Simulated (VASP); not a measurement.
# A vacancy on the O site in KTaO3, part 4 of 11

Aim: the formation energy and local structure of a vacancy on the O site in KTaO3. The start is a cell from a database of measured crystal structures.

VASP 6.6.1, plane waves and PAW; the level of theory is named at each step.

So far. Step 2 (Relaxing the host crystal): The run ended after 3 ionic steps, 0.044 eV below its first step, once forces and stress met EDIFFG = -0.02.

### Step 4. The supercell without the defect

Level of this step: PBE; plane waves and PAW (Ta, K_pv, O) (VASP).

System of this step: KTaO3. Symmetry: Pm-3m, No. 221, cubic system. Conventional cell: a = 4.032 Å, b = 4.032 Å, c = 4.032 Å, α = 90.00°, β = 90.00°, γ = 90.00°. Ta has 6 O at 2.02 Å nearest. K has 12 O at 2.85 Å nearest. Nearest to O lie 2 Ta at 2.02 Å and 4 K at 2.85 Å. Farther neighbours and most contacts between anions are not listed.

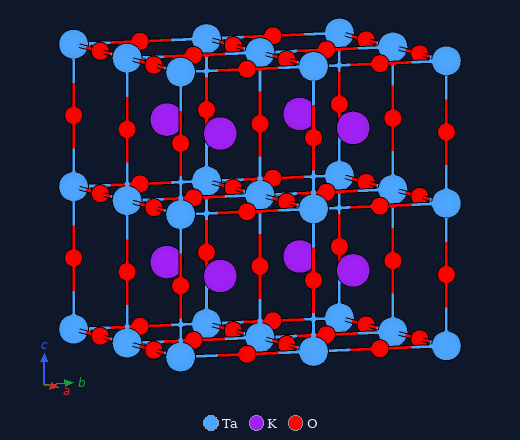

The cell of this step (tantalum blue, potassium purple, oxygen red). Some periodic images of atoms are drawn too.

The same cell, mesh and cutoff without the defect give the energy to subtract and, in a gapped host, the band edges to count from, so that most errors cancel.

INCAR

```
SYSTEM = KTaO3
PREC = Normal
ENCUT = 400
EDIFF = 1E-05
NELM = 120
ISMEAR = 0
SIGMA = 0.05
LREAL = Auto
ALGO = Fast
GGA = PE
NBANDS = 148
LASPH = .TRUE.
LORBIT = 11
LWAVE = .FALSE.
LCHARG = .FALSE.
KPAR = 4
```

POSCAR

```
KTaO3
1.0
    8.0638866430      0.0000000000      0.0000000000
    0.0000000000      8.0638866430      0.0000000000
    0.0000000000      0.0000000000      8.0638866430
Ta K O
8 8 24
Direct
    0.0000000000      0.0000000000      0.0000000000
    0.0000000000      0.0000000000      0.5000000000
    0.0000000000      0.5000000000      0.0000000000
    0.0000000000      0.5000000000      0.5000000000
    0.5000000000      0.0000000000      0.0000000000
    0.5000000000      0.0000000000      0.5000000000
    0.5000000000      0.5000000000      0.0000000000
    0.5000000000      0.5000000000      0.5000000000
    0.2500000000      0.2500000000      0.2500000000
    0.2500000000      0.2500000000      0.7500000000
    0.2500000000      0.7500000000      0.2500000000
    0.2500000000      0.7500000000      0.7500000000
    0.7500000000      0.2500000000      0.2500000000
    0.7500000000      0.2500000000      0.7500000000
    0.7500000000      0.7500000000      0.2500000000
    0.7500000000      0.7500000000      0.7500000000
    0.0000000000      0.0000000000      0.2500000000
    0.0000000000      0.0000000000      0.7500000000
    0.0000000000      0.5000000000      0.2500000000
    0.0000000000      0.5000000000      0.7500000000
    0.5000000000      0.0000000000      0.2500000000
    0.5000000000      0.0000000000      0.7500000000
    0.5000000000      0.5000000000      0.2500000000
    0.5000000000      0.5000000000      0.7500000000
    0.0000000000      0.2500000000      0.0000000000
    0.0000000000      0.2500000000      0.5000000000
    0.0000000000      0.7500000000      0.0000000000
    0.0000000000      0.7500000000      0.5000000000
    0.5000000000      0.2500000000      0.0000000000
    0.5000000000      0.2500000000      0.5000000000
    0.5000000000      0.7500000000      0.0000000000
    0.5000000000      0.7500000000      0.5000000000
    0.2500000000      0.0000000000      0.0000000000
    0.2500000000      0.0000000000      0.5000000000
    0.2500000000      0.5000000000      0.0000000000
    0.2500000000      0.5000000000      0.5000000000
    0.7500000000      0.0000000000      0.0000000000
    0.7500000000      0.0000000000      0.5000000000
    0.7500000000      0.5000000000      0.0000000000
    0.7500000000      0.5000000000      0.5000000000
```

KPOINTS

```
Automatic mesh
0
Gamma
2 2 2
0 0 0
```

The projector-augmented-wave data sets are Ta, K_pv and O (PBE family, release 64).

The run is started by

```console
> mpirun -np 4 vasp_std
```

What it wrote:

```text
[banner, memory and clock lines left out]
running    4 mpi-ranks, on    1 nodes
 distrk:  each k-point on    1 cores,    4 groups
 distr:  one band on    1 cores,    1 groups

 POSCAR found type information on POSCAR TaK O
 POSCAR found :  3 types and      40 ions
 LDA part: xc-table for (Slater+PW92), standard interpolation
 POSCAR, INCAR and KPOINTS ok, starting setup
 FFT: planning ... GRIDC
 FFT: planning ... GRID_SOFT
 FFT: planning ... GRID
 WAVECAR not read
 entering main loop
       N       E                     dE             d eps       ncg     rms          rms(c)
DAV:   1     0.189101427666E+04    0.18910E+04   -0.97699E+04  1184   0.128E+03
DAV:   2    -0.165494649399E+03   -0.20565E+04   -0.19595E+04  1432   0.363E+02
DAV:   3    -0.392734004204E+03   -0.22724E+03   -0.22557E+03  1376   0.129E+02
DAV:   4    -0.397739146656E+03   -0.50051E+01   -0.49787E+01  1368   0.197E+01
DAV:   5    -0.397835018308E+03   -0.95872E-01   -0.95692E-01  1456   0.249E+00    0.916E+01
RMM:   6    -0.329142255861E+03    0.68693E+02   -0.29754E+02  1281   0.344E+01    0.367E+01
RMM:   7    -0.328482447862E+03    0.65981E+00   -0.20557E+01  1346   0.935E+00    0.201E+01
RMM:   8    -0.328049182072E+03    0.43327E+00   -0.65312E+00  1279   0.636E+00    0.385E+00
RMM:   9    -0.328082059794E+03   -0.32878E-01   -0.14500E+00  1454   0.214E+00    0.111E+00
RMM:  10    -0.328081654510E+03    0.40528E-03   -0.14809E-01  1421   0.631E-01    0.742E-01
RMM:  11    -0.328089495614E+03   -0.78411E-02   -0.63456E-02  1333   0.524E-01    0.108E+00
RMM:  12    -0.328081542854E+03    0.79528E-02   -0.34400E-02  1326   0.370E-01    0.412E-01
RMM:  13    -0.328080613517E+03    0.92934E-03   -0.27209E-03  1424   0.113E-01    0.121E-01
RMM:  14    -0.328080481342E+03    0.13218E-03   -0.14425E-03  1328   0.764E-02    0.463E-02
RMM:  15    -0.328080458557E+03    0.22785E-04   -0.15294E-04  1295   0.275E-02    0.941E-03
RMM:  16    -0.328080461773E+03   -0.32165E-05   -0.43892E-05  1086   0.117E-02
   1 F= -.32808046E+03 E0= -.32808046E+03  d E =-.637916E-13
```

It took 31 s on 4 MPI ranks of Intel Xeon 6975P-C (Granite Rapids), shared host; peak memory 1.3 GiB.

Parts of OUTCAR (step 4):

```text
  LATTYP: Found a simple cubic cell.
 ALAT       =     8.0638866430

The static configuration has the point symmetry O_h .

 Found      4 irreducible k-points:

   k-points           NKPTS =      4   k-points in BZ     NKDIM =      4   number of bands    NBANDS=    148

   dimension x,y,z NGX =    40 NGY =   40 NGZ =   40
   dimension x,y,z NGXF=    80 NGYF=   80 NGZF=   80

   ENCUT  =  400.0 eV  29.40 Ry    5.42 a.u.  13.15 13.15 13.15*2*pi/ulx,y,z

   NELECT =     240.0000    total number of electrons

 E-fermi :   0.7034

 k-point     1 :       0.0000    0.0000    0.0000
  band No.  band energies     occupation
    ...
    116       0.4147      2.00000
    117       0.4147      2.00000
    118       0.4490      2.00000
    119       0.4490      2.00000
    120       0.4490      2.00000
    121       2.4783      0.00000
    122       2.4783      0.00000
    123       2.4783      0.00000
    124       2.6198      0.00000
    125       2.6198      0.00000
    ...

 k-point     2 :       0.5000    0.0000    0.0000
  band No.  band energies     occupation
    ...
    116      -0.0563      2.00000
    117      -0.0563      2.00000
    118      -0.0563      2.00000
    119       0.4310      2.00000
    120       0.4310      2.00000
    121       2.5474      0.00000
    122       2.5474      0.00000
    123       3.9075      0.00000
    124       3.9075      0.00000
    125       3.9075      0.00000
    ...

  Total      -14.1838919    -14.1838919    -14.1838919     -0.0000000      0.0000000     -0.0000000
  in kB      -43.3383880    -43.3383880    -43.3383880     -0.0000000      0.0000000     -0.0000000
  external PRESSURE =     -43.3383880 kB  Pullay stress =       0.0000000 kB

  energy-cutoff  :      400.00
  volume of cell :      524.36
      direct lattice vectors                 reciprocal lattice vectors
     8.063886643  0.000000000  0.000000000     0.124009680  0.000000000  0.000000000
     0.000000000  8.063886643  0.000000000     0.000000000  0.124009680  0.000000000
     0.000000000  0.000000000  8.063886643     0.000000000  0.000000000  0.124009680

 POSITION                                       TOTAL-FORCE (eV/Angst)
 -----------------------------------------------------------------------------------
      0.00000      0.00000      0.00000         0.000000      0.000000      0.000000
      0.00000      0.00000      4.03194        -0.000000      0.000000      0.000000
      0.00000      4.03194      0.00000        -0.000000      0.000000      0.000000
      0.00000      4.03194      4.03194        -0.000000      0.000000     -0.000000
      4.03194      0.00000      0.00000         0.000000      0.000000      0.000000
      4.03194      0.00000      4.03194        -0.000000     -0.000000      0.000000
      4.03194      4.03194      0.00000         0.000000      0.000000      0.000000
      4.03194      4.03194      4.03194        -0.000000      0.000000      0.000000
      2.01597      2.01597      2.01597        -0.000000      0.000000      0.000000
      2.01597      2.01597      6.04791        -0.000000      0.000000     -0.000000
      2.01597      6.04791      2.01597        -0.000000     -0.000000      0.000000
      2.01597      6.04791      6.04791        -0.000000     -0.000000     -0.000000
      6.04791      2.01597      2.01597         0.000000      0.000000     -0.000000
      6.04791      2.01597      6.04791        -0.000000     -0.000000     -0.000000
      6.04791      6.04791      2.01597        -0.000000      0.000000      0.000000
      6.04791      6.04791      6.04791         0.000000     -0.000000     -0.000000
      0.00000      0.00000      2.01597         0.000000     -0.000000      0.000000
      0.00000      0.00000      6.04791        -0.000000     -0.000000     -0.000000
      0.00000      4.03194      2.01597         0.000000     -0.000000      0.000000
      0.00000      4.03194      6.04791        -0.000000      0.000000     -0.000000
      4.03194      0.00000      2.01597        -0.000000      0.000000      0.000000
      4.03194      0.00000      6.04791         0.000000     -0.000000     -0.000000
      4.03194      4.03194      2.01597         0.000000      0.000000     -0.000000
      4.03194      4.03194      6.04791         0.000000     -0.000000      0.000000
      0.00000      2.01597      0.00000         0.000000      0.000000     -0.000000
      0.00000      2.01597      4.03194         0.000000      0.000000     -0.000000
      0.00000      6.04791      0.00000        -0.000000     -0.000000     -0.000000
      0.00000      6.04791      4.03194         0.000000     -0.000000      0.000000
      4.03194      2.01597      0.00000         0.000000      0.000000     -0.000000
      4.03194      2.01597      4.03194         0.000000     -0.000000     -0.000000
      4.03194      6.04791      0.00000        -0.000000     -0.000000     -0.000000
      4.03194      6.04791      4.03194        -0.000000     -0.000000     -0.000000
      2.01597      0.00000      0.00000         0.000000      0.000000      0.000000
      2.01597      0.00000      4.03194        -0.000000      0.000000      0.000000
      2.01597      4.03194      0.00000        -0.000000      0.000000      0.000000
      2.01597      4.03194      4.03194         0.000000      0.000000      0.000000
      6.04791      0.00000      0.00000        -0.000000     -0.000000      0.000000
      6.04791      0.00000      4.03194         0.000000     -0.000000      0.000000
      6.04791      4.03194      0.00000         0.000000     -0.000000      0.000000
      6.04791      4.03194      4.03194        -0.000000     -0.000000      0.000000
 -----------------------------------------------------------------------------------
    total drift:                                0.000000     -0.000000     -0.000000

  FREE ENERGIE OF THE ION-ELECTRON SYSTEM (eV)
  ---------------------------------------------------
  free  energy   TOTEN  =      -328.0804617735 eV

  energy  without entropy=     -328.0804617735  energy(sigma->0) =     -328.08046177

 total charge
# of ion       s       p       d       tot
------------------------------------------
    1        0.659   1.157   3.189   5.005
    2        0.659   1.157   3.189   5.005
    3        0.659   1.157   3.189   5.005
    4        0.659   1.157   3.189   5.005
    5        0.659   1.157   3.189   5.005
    6        0.659   1.157   3.189   5.005
    7        0.659   1.157   3.189   5.005
    8        0.659   1.157   3.189   5.005
    9        0.091   6.185   0.129   6.405
   10        0.091   6.185   0.129   6.405
   11        0.091   6.185   0.129   6.405
   12        0.091   6.185   0.129   6.405
   13        0.091   6.185   0.129   6.405
   14        0.091   6.185   0.129   6.405
   15        0.091   6.185   0.129   6.405
   16        0.091   6.185   0.129   6.405
   17        1.585   3.511   0.000   5.096
   18        1.585   3.511   0.000   5.096
   19        1.585   3.511   0.000   5.096
   20        1.585   3.511   0.000   5.096
   21        1.585   3.511   0.000   5.096
   22        1.585   3.511   0.000   5.096
   23        1.585   3.511   0.000   5.096
   24        1.585   3.511   0.000   5.096
   25        1.585   3.511   0.000   5.096
   26        1.585   3.511   0.000   5.096
   27        1.585   3.511   0.000   5.096
   28        1.585   3.511   0.000   5.096
   29        1.585   3.511   0.000   5.096
   30        1.585   3.511   0.000   5.096
   31        1.585   3.511   0.000   5.096
   32        1.585   3.511   0.000   5.096
   33        1.585   3.511   0.000   5.096
   34        1.585   3.511   0.000   5.096
   35        1.585   3.511   0.000   5.096
   36        1.585   3.511   0.000   5.096
   37        1.585   3.511   0.000   5.096
[...]
--------------------------------------------------
tot         44.044 143.002  26.543 213.588

[... 1 part as in an earlier step ...]

[... 5 further parts left out ...]
```

Numbers from this step:

| Item | Value |
| --- | --- |
| electronic cycles | 16 |
| electrons | 240 |
| free energy (TOTEN) | -328.0805 eV |
| Fermi energy | 0.7034 eV |
| gap on the k-mesh | 2.029 eV |

No direct gap is given, since this cell folds other wave vectors onto the zone centre.

At this cutoff and mesh the cell shows a pressure of -4.3 GPa, where the relaxation had removed it: an error of the smaller basis, which host and defect cells share.

The perfect cell has a gap of 2.03 eV on this mesh, with its valence-band top at 0.449 eV, and charged states follow.

[end of part 4 of 11]

[Lines on the potential files, build, host, timing and source positions are cut from VASP's logs without a mark.]

[Logs are printed without paths, hosts, clocks, repeated set-up lines and the standing remarks that a program may print on its own settings, such as how far it seeks lower states.]

[Hosts, paths, dates, database ids (printed as entryN), source tags and the programs' standing remarks are cut or masked in the printed files.]

[Runs that stopped without an error message from VASP are left out.]

[In band tables of VASP the shares of atoms and orbitals are scaled to a sum of 1 inside the atoms' spheres.]
